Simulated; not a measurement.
**Run report: C₂H₅Si₂ (charge +1), single-point calculation**

- system: C₂H₅Si₂, charge +1
- method: RKS r2SCAN-D4/def2-TZVPP

The geometry comes from this level: PBE0-D4/def2-TZVP.

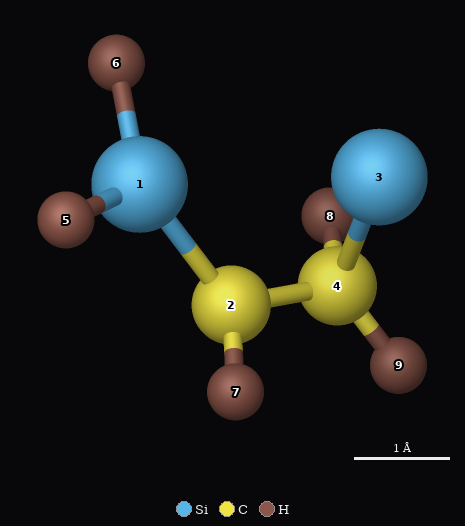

Fig. 1: The structure (ball-and-stick view, seen at a tilt; atoms are numbered from 1 in the order of the input). Bond lengths as drawn: C–C 1.43 Å, C–H 1.09 to 1.10 Å, C–Si 1.79 to 1.96 Å and H–Si 1.47 to 1.48 Å.

### The input
```yaml
crystal:
  periodic: [false, false, false]
  atoms:
    - {symbol: Si, position_ang: [-0.856910, 1.126362, -1.049239]}
    - {symbol: C, position_ang: [-0.162746, 0.717255, 0.544682]}
    - {symbol: Si, position_ang: [0.403260, -1.021723, -0.604155]}
    - {symbol: C, position_ang: [-0.211120, -0.560106, 1.193708]}
    - {symbol: H, position_ang: [-0.327900, 2.304125, -1.749319]}
    - {symbol: H, position_ang: [-2.118632, 0.486269, -1.475658]}
    - {symbol: H, position_ang: [0.732387, 1.311109, 0.758514]}
    - {symbol: H, position_ang: [-1.162214, -1.102480, 1.242457]}
    - {symbol: H, position_ang: [0.430685, -0.751438, 2.048011]}
basis:
  gaussian: {orbitals: def2-TZVPP}
total_charge: 1
hamiltonian: {xc: r2scan, dispersion: d4}
```

Run as:
```bash
dft run in.yaml --threads 2 --pin off --events-out ev --progress --plain --max-ram 4352MiB
```

### What the program printed
```
Functional definition: r2SCAN
  name "r2SCAN"
  cite "Furness, Kaplan, Ning, Perdew & Sun, J. Phys. Chem. Lett. 11, 8208 (2020) doi:10.1021/acs.jpclett.0c02405"
  cite "Furness, Kaplan, Ning, Perdew & Sun, J. Phys. Chem. Lett. 11, 9248 (2020) doi:10.1021/acs.jpclett.0c03077"
  parent r2scan
  parameter k0 = 0.174
  parameter k1 = 0.065
  parameter a1 = 4.9479
  exchange = r2scan_x(k0 = k0, k1 = k1, a1 = a1)
  correlation = r2scan_c
1231 factors; their error is unknown
mean field evaluation 1: about -17867.7713 eV, gradient 1.1e2 eV
mean field evaluation 2: about -17651.0258 eV, gradient 2.3e2 eV
mean field evaluation 4: about -17897.2116 eV, gradient 2.7e1 eV
mean field evaluation 8: about -17899.6344 eV, gradient 1.9e-1 eV
mean field evaluation 16: about -17899.5894 eV, gradient 5.5e-4 eV
mean field -17899.58937938 eV, -657.7977769147 hartree, gradient 6.9e-5 eV, S^2 0.000000; 0 other end points of the search recorded, 0 dependent functions left out
reference -17899.58939195 eV, -657.7977773769 hartree; 22, 22 occupied and 194, 194 virtual orbitals, 1231 factors
Total energy: -17899.63260281 eV, -657.7993653465 hartree
```

### Results in brief

- outcome: converged
- total energy: −17899.6326 eV
- mean-field energy: −17899.5894 eV
- dispersion energy: −0.0432 eV
- SCF solution under orbital rotations: stable
- hardware: 2 threads of Arm Neoverse V1, 95 GiB of memory available, shared host
- wall time: 7.5 s (CPU time 14 s)
- peak memory: 0.28 GiB
